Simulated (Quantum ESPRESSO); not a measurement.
# AlRu: phonon dispersion

AlRu in the cubic space group Pm3̄m, a = 2.953 Å. Frequencies computed with LDA in Quantum ESPRESSO by density-functional perturbation theory on 4 × 4 × 4 wavevectors (a plane-wave cutoff of 1197 eV and 8 × 8 × 8 k-points). Acoustic and optical branches have colours of their own.

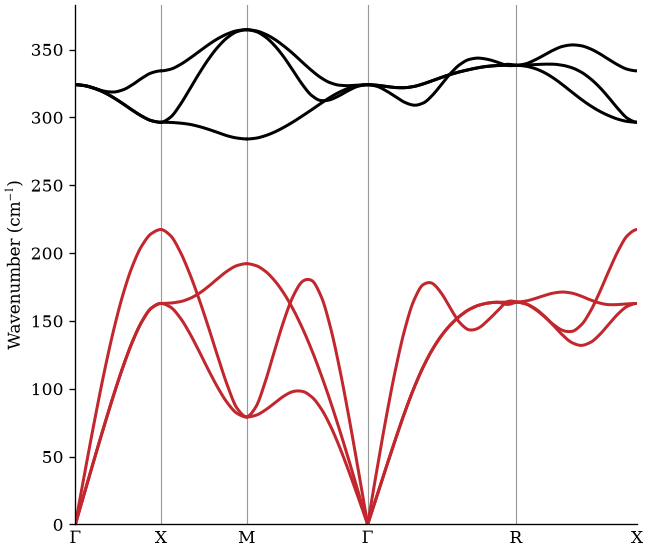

The primitive cell holds two atoms, which makes six branches: three acoustic ones and three optical ones. On the lines shown the spectrum ends at 365 cm⁻¹, at M. Between 217 and 284 cm⁻¹ there are no modes; this gap parts the acoustic from the optical branches on these lines. Along Γ–X, for example, the two lowest branches coincide: they are the transverse acoustic pair, which reaches 163 cm⁻¹ at X. The slopes of the acoustic branches next to Γ give speeds of sound towards X of 3.9 km/s for the two transverse waves and 6.1 km/s for the longitudinal one.

Measured cost of this study's runs, whether or not they are used above (LDA, AlRu, 2 atoms, k-mesh 8×8×8, cutoff 1197.3 eV), all on 8 MPI ranks of Arm Neoverse V2, shared host:

| program | run | q-mesh | wall time |
| --- | --- | --- | --- |
| Quantum ESPRESSO's pw.x | SCF | – | 3.2 s |
| Quantum ESPRESSO's ph.x | phonons by linear response | 4×4×4 | 14 min |
| Quantum ESPRESSO's epw.x | Wannier functions and couplings on the coarse meshes | 4×4×4 | 17 min |

Each time is that of one step. Some steps read the files of earlier runs, which need not all be listed here.

[This study's Quantum ESPRESSO runs used version 7.5.]
